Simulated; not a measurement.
**Bi2S3 (Bismuthinite): the gap up the ladder of methods**

Which level of theory is worth its cost for the gap of Bi2S3 (Bismuthinite)?

Main program and level: unnamed code; density functionals, hybrids and G0W0, plane waves, PAW.

**What was measured.**

- Gap 1.3 eV: band gap, approximate experimental value from earlier reports; bulk crystal (pristine material, literature) (quoted in “Thermoelectric Performance of n-Type Magnetic Element Doped Bi2S3”, 2022, pmc:9096796).

Most raw output is cut from this account.

In doubt: masses and optical values from hybrid runs of this build are listed as unsure (step 7), which bears on the screening that GW takes from such a start.

### 1. Set-up

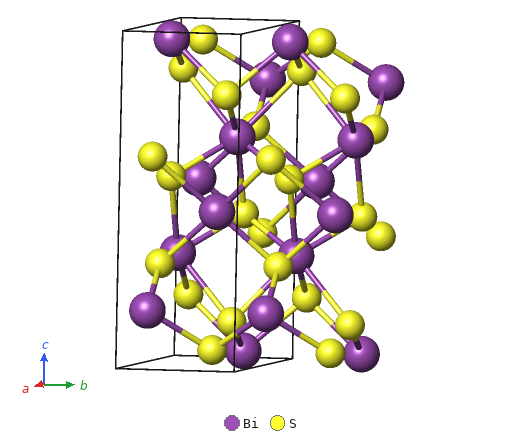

Start, viewed slightly off an axis; bismuth purple, sulfur yellow. 1×2×1 cells are drawn.

The cell and positions come from the Crystallography Open Database and are kept as given unless a step says otherwise. Spin-orbit coupling is left out unless a step names it. The default PAW set here is soft_2. Its files were made with PBE.

### 2. PBE on the 2×6×2 mesh

The cheap functional maps the bands first; the places of the edges decide which points the dearer methods must see.

This step: DFT, PBE, plane waves, PAW.

File input.yaml:

```yaml
crystal:
  lattice:
    - [11.316, 0.0, 0.0]
    - [0.0, 3.9709, 0.0]
    - [0.0, 0.0, 11.178]
  atoms:
    - { symbol: Bi, position: [0.48339, 0.25, 0.32581] }
    - { symbol: Bi, position: [0.01661, 0.75, 0.82581] }
    - { symbol: Bi, position: [0.98339, 0.25, 0.17419] }
    - { symbol: Bi, position: [0.51661, 0.75, 0.67419] }
    - { symbol: Bi, position: [0.34069, 0.75, 0.03429] }
    - { symbol: Bi, position: [0.15931, 0.25, 0.53429] }
    - { symbol: Bi, position: [0.84069, 0.75, 0.46571] }
    - { symbol: Bi, position: [0.65931, 0.25, 0.96571] }
    - { symbol: S, position: [0.2854, 0.25, 0.1941] }
    - { symbol: S, position: [0.2146, 0.75, 0.6941] }
    - { symbol: S, position: [0.7854, 0.25, 0.3059] }
    - { symbol: S, position: [0.7146, 0.75, 0.8059] }
    - { symbol: S, position: [0.55, 0.75, 0.1284] }
    - { symbol: S, position: [0.95, 0.25, 0.6284] }
    - { symbol: S, position: [0.05, 0.75, 0.3716] }
    - { symbol: S, position: [0.45, 0.25, 0.8716] }
    - { symbol: S, position: [0.3756, 0.75, 0.4423] }
    - { symbol: S, position: [0.1244, 0.25, 0.9423] }
    - { symbol: S, position: [0.8756, 0.75, 0.0577] }
    - { symbol: S, position: [0.6244, 0.25, 0.5577] }
kpoints:
  mp_grid: { grid: [2, 6, 2] }
  band_path:
    path:
      - [[0.0, 0.0, 0.0], [0.5, 0.0, 0.0], [0.5, 0.5, 0.0], [0.0, 0.5, 0.0], [0.0, 0.0, 0.0], [0.0, 0.0, 0.5], [0.5, 0.0, 0.5], [0.5, 0.5, 0.5], [0.0, 0.5, 0.5], [0.0, 0.0, 0.5]]
      - [[0.5, 0.0, 0.0], [0.5, 0.0, 0.5]]
      - [[0.0, 0.5, 0.0], [0.0, 0.5, 0.5]]
      - [[0.5, 0.5, 0.0], [0.5, 0.5, 0.5]]
    npoints: 10
hamiltonian:
  xc: pbe
scf:
  occupations: { method: fermi_dirac, width: 0.02 }
  n_extra_bands: 10
output:
  eigenvalues: true
```

Launch:

```bash
> dft run input.yaml --threads 16 --pin off --max-ram 82944MiB --backend cuda --events-out ev --progress --plain --runs-dir out --devices 1 --max-vram 78GiB
```

Wall time 3.3 s (1 × NVIDIA GB200 (shared by 2 runs) with 16 threads of Arm Neoverse V2, shared host); peak memory 1.3 GiB; 12 s of CPU time.

This step gave:

```
filled bands         : 96
gap                  : 1.420 eV
valence top at       : k = (0.350, 0.000, 0.000)
conduction bottom at : k = (0.000, 0.000, 0.150)
least direct gap     : 1.454 eV
```

The gap is indirect, with the least direct gap 0.03 eV higher.

### 3. PBE+SOC on the 2×6×2 mesh

The many-body steps leave out spin-orbit coupling, so its effect is taken from a two-component run, with twice the bands.

This step: DFT, PBE with spin-orbit coupling, plane waves, PAW.

input.yaml, the sections that differ from step 2:

```yaml
kpoints:
  mp_grid: { grid: [2, 6, 2] }
  band_path:
    path:
      - [0.0, 0.0, 0.0]
      - [0.5, 0.0, 0.0]
      - [0.5, 0.5, 0.0]
      - [0.0, 0.5, 0.0]
      - [0.0, 0.0, 0.5]
      - [0.5, 0.0, 0.5]
      - [0.5, 0.5, 0.5]
      - [0.0, 0.5, 0.5]
      - [0.35, 0.0, 0.0]
      - [0.0, 0.0, 0.15]
      - [0.0, 0.0, 0.2]
    npoints: 1
scf:
  occupations: { method: fixed }
  n_extra_bands: 20
magnetization:
  noncollinear: true
  spin_orbit: true
# crystal, hamiltonian, output: as in step 2
```

Elapsed: 3.3 s, on 1 × NVIDIA GB200 (shared by 2 runs) with 16 threads; peak memory 2.2 GiB.

This step gave:

* gap: 0.9776 eV
* valence top at: k = (0.350, 0.000, 0.000)
* conduction bottom at: k = (0.000, 0.000, 0.150)
* least direct gap: 1.009 eV

The gap stands −0.44 eV against PBE.

### 4. HSE06 on the 2×4×2 mesh

HSE06 mixes in a quarter of exact exchange at short range. Exchange couples all pairs of k points, which makes a full band path dear, so levels are read on the mesh and at chosen points.

This step: DFT, HSE06, plane waves, PAW.

Edit input.yaml of step 3 so:

```diff
@@ -27,3 +27,3 @@
 kpoints:
-  mp_grid: { grid: [2, 6, 2] }
+  mp_grid: { grid: [2, 4, 2] }
   band_path:
@@ -43,9 +43,6 @@
 hamiltonian:
-  xc: pbe
+  xc: hse06
 scf:
   occupations: { method: fixed }
-  n_extra_bands: 20
-magnetization:
-  noncollinear: true
-  spin_orbit: true
+  n_extra_bands: 10
 output:
```

Elapsed: 33 s, on 1 × NVIDIA GB200 (shared by 2 runs) with 16 threads; peak memory 3.4 GiB.

Numbers from this step:

```yaml
gap: 2.046 eV
valence_top_at: k = (0.350, 0.000, 0.000)
conduction_bottom_at: k = (0.000, 0.000, 0.150)
least_direct_gap: 2.074 eV
```

The gap stands +0.63 eV against PBE.

### 5. HSE06+SOC on the 2×4×2 mesh

This step: DFT, HSE06 with spin-orbit coupling, plane waves, PAW.

Edit input.yaml of step 4 so:

```diff
@@ -46,3 +46,6 @@
   occupations: { method: fixed }
-  n_extra_bands: 10
+  n_extra_bands: 20
+magnetization:
+  noncollinear: true
+  spin_orbit: true
 output:
```

The job ended after 2.3 min (1 × NVIDIA GB200 (shared by 2 runs) with 16 threads; peak memory 9.1 GiB).

This step gave:

- gap: 1.511 eV
- valence top at: k = (0.350, 0.000, 0.000)
- conduction bottom at: k = (0.000, 0.000, 0.150)
- least direct gap: 1.536 eV

The gap stands −0.54 eV against HSE06.

### 6. G0W0@PBE, 2×4×2 mesh, 2987 empty bands, screening to 190 eV, hard PAW files

Now the one-shot GW correction: screening in the RPA, then the self-energy of the levels asked for. This step takes hard PAW files.

This step: G0W0 on PBE, plane waves, PAW.

Edit input.yaml of step 5 so:

```diff
@@ -28,25 +28,12 @@
   mp_grid: { grid: [2, 4, 2] }
-  band_path:
-    path:
-      - [0.0, 0.0, 0.0]
-      - [0.5, 0.0, 0.0]
-      - [0.5, 0.5, 0.0]
-      - [0.0, 0.5, 0.0]
-      - [0.0, 0.0, 0.5]
-      - [0.5, 0.0, 0.5]
-      - [0.5, 0.5, 0.5]
-      - [0.0, 0.5, 0.5]
-      - [0.35, 0.0, 0.0]
-      - [0.0, 0.0, 0.15]
-      - [0.0, 0.0, 0.2]
-    npoints: 1
 hamiltonian:
-  xc: hse06
+  xc: pbe
+  pseudopotentials: { kind: paw, source: dft }
 scf:
   occupations: { method: fixed }
-  n_extra_bands: 20
-magnetization:
-  noncollinear: true
-  spin_orbit: true
-output:
-  eigenvalues: true
+gw:
+  n_empty_bands: 2987
+  ecut_chi: 190.0
+  qp_bands: [v4, c4]
+  qp_kpoints: band_edges
+  screening: { model: contour_deformation }
```

The job ended after 6.6 min (1 × NVIDIA GB200 (shared by 2 runs) with 16 threads; peak memory 25 GiB; 15 min of CPU time).

Numbers from this step:

```
bands summed                                 : 3115
RPA ε∞ on this mesh (eigenvalues)            : 10.01, 13.27, 13.44
plane waves in the screening matrix          : 3021
G0W0 gap on the mesh                         : 1.838 eV
k of the valence top                         : -0.5, 0, 0
k of the conduction bottom                   : 0, 0, 0
starting gap on the mesh                     : 1.460 eV
least direct G0W0 gap on the computed points : 1.925 eV
```

The gap on the mesh goes from 1.46 eV to 1.84 eV, a correction of +0.38 eV. Between the two edge states, bare exchange in place of the xc potential would open the gap by 5.22 eV, and correlation takes back 4.85 eV. The start differs from the 1.42 eV found before because this mesh misses an edge (the files differ too).

### 7. G0W0@HSE06, 2×4×2 mesh, 1499 empty bands, screening to 120 eV, hard PAW files

The same correction from a different start measures what one shot leaves open. Bands and cutoff are not those of the step before, so part of the change comes from them.

This step: G0W0 on HSE06, plane waves, PAW.

Edit input.yaml of step 6 so:

```diff
@@ -29,3 +29,3 @@
 hamiltonian:
-  xc: pbe
+  xc: hse06
   pseudopotentials: { kind: paw, source: dft }
@@ -34,4 +34,4 @@
 gw:
-  n_empty_bands: 2987
-  ecut_chi: 190.0
+  n_empty_bands: 1499
+  ecut_chi: 120.0
   qp_bands: [v4, c4]
```

The job ended after 9.7 min (1 × NVIDIA GB200 (shared by 2 runs) with 16 threads; peak memory 12 GiB).

This step gave:

- bands summed: 1627
- RPA ε∞ on this mesh (eigenvalues): 7.662, 9.969, 9.976
- plane waves in the screening matrix: 1525
- G0W0 gap on the mesh: 2.063 eV
- k of the valence top: -0.5, 0, 0
- k of the conduction bottom: 0, 0, 0
- starting gap on the mesh: 2.079 eV
- least direct G0W0 gap on the computed points: 2.144 eV

Against the run with 2×4×2 mesh, 2987 empty bands, screening to 190 eV, hard PAW files on PBE, the gap moves by +0.23 eV, while the start moved by +0.62 eV.

### 8. Gap and cost by level

Times are wall times on 1 × NVIDIA GB200 (shared by 2 runs) with 16 threads of Arm Neoverse V2, shared host, good to a factor of about two. G0W0 rows are gaps on the mesh, lowered by the amount that the mesh misses the start's edges, a rough step that assumes the same correction there, and left as they are where G0W0 moved an edge. Each GW time includes its own self-consistent start, and the row with a band path holds that path's cost.

| level | mesh | empty bands, cutoff | gap (eV) | least direct gap (eV) | time |
| --- | --- | --- | --- | --- | --- |
| PBE | 2×6×2 | - | 1.42 | 1.45 | 3.3 s |
| PBE+SOC | 2×6×2 | - | 0.98 | 1.01 | 3.3 s |
| HSE06 | 2×4×2 | - | 2.05 | 2.07 | 33 s |
| HSE06+SOC | 2×4×2 | - | 1.51 | 1.54 | 2.3 min |
| G0W0@PBE | 2×4×2 | 2987, 190 eV | 1.80 | - | 6.6 min |
| G0W0@HSE06 | 2×4×2 | 1499, 120 eV | 2.03 | - | 9.7 min |

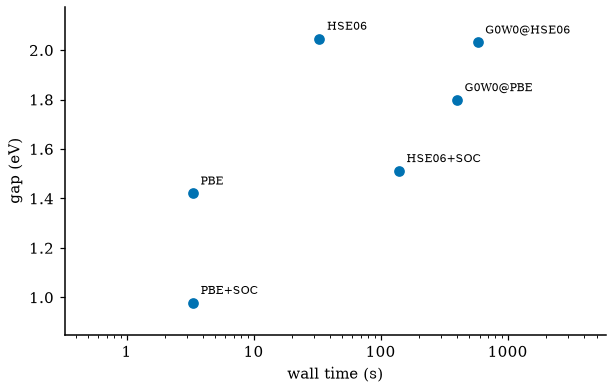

Gap against wall time for each level.

### 9. Results

```json
{"PBE": "1.42 eV", "PBE+SOC": "0.98 eV", "HSE06": "2.05 eV", "HSE06+SOC": "1.51 eV", "G0W0@PBE": "1.80 eV (3115 bands)", "G0W0@HSE06": "2.03 eV (1627 bands)", "how G0W0 is read": "gap on the mesh, lowered by the amount that the mesh misses the start's edges, a rough step that assumes the same correction there", "known limits": "not at the basis limit; no spin-orbit coupling; coarse k mesh"}
```

What this shows: The lowest rung within 0.25 eV of G0W0@PBE is HSE06 (2.05 eV). Of the functionals, HSE06 lies nearest G0W0@PBE (+0.25 eV), at 0.083 times its time. The G0W0 values span 0.23 eV over their starting points, which themselves span 0.63 eV; the highest and lowest are at different counts of bands, so the spread is not like for like. Spin-orbit coupling changes the PBE gap by −0.44 eV; only rows marked SOC hold it. The G0W0 rows differ in bands and cutoff, so their differences hold a basis part of either sign. Against experiment, by G0W0@PBE: the gap of 1.80 eV lies +0.50 eV from the measured 1.3 eV (kind not stated, quoted 2022). The calculation has static nuclei and no excitons; a measured gap holds zero-point and thermal motion, which mostly lowers it. With atoms this heavy the missing spin-orbit coupling can matter too. Bands and cutoff are finite, so the gap is not at the basis limit. The miss can reach some tenths of an eV and take either sign; the mesh is an error of its own. The 2×4×2 mesh is coarse for this cell (its supercell is 16 Å along the shortest edge). The RPA ε∞ on it, from the PBE start, is 10.01, 13.27 and 13.44; such meshes misread the long-range screening, most where the gap is narrow. Where an edge is built on 6p states of lead, bismuth or thallium, scalar-relativistic gaps usually stand too wide, by a few tenths to over one eV.

[Paths, hosts, dates, memory and timing lines, banners, echoed tables and standing remarks are left out of the program output.]

[Logs are printed without paths, hosts, clocks, repeated set-up lines and the standing remarks that a program may print on its own settings, such as how far it seeks lower states.]

[Runs of the session that timed out or met a known fault of the program may be left out.]

[Cells called generated may have been cut or substituted from an entry of the Crystallography Open Database or the Materials Project.]

[Hosts, paths, dates, database ids (printed as entryN), source tags and the programs' standing remarks are cut or masked in the printed files.]
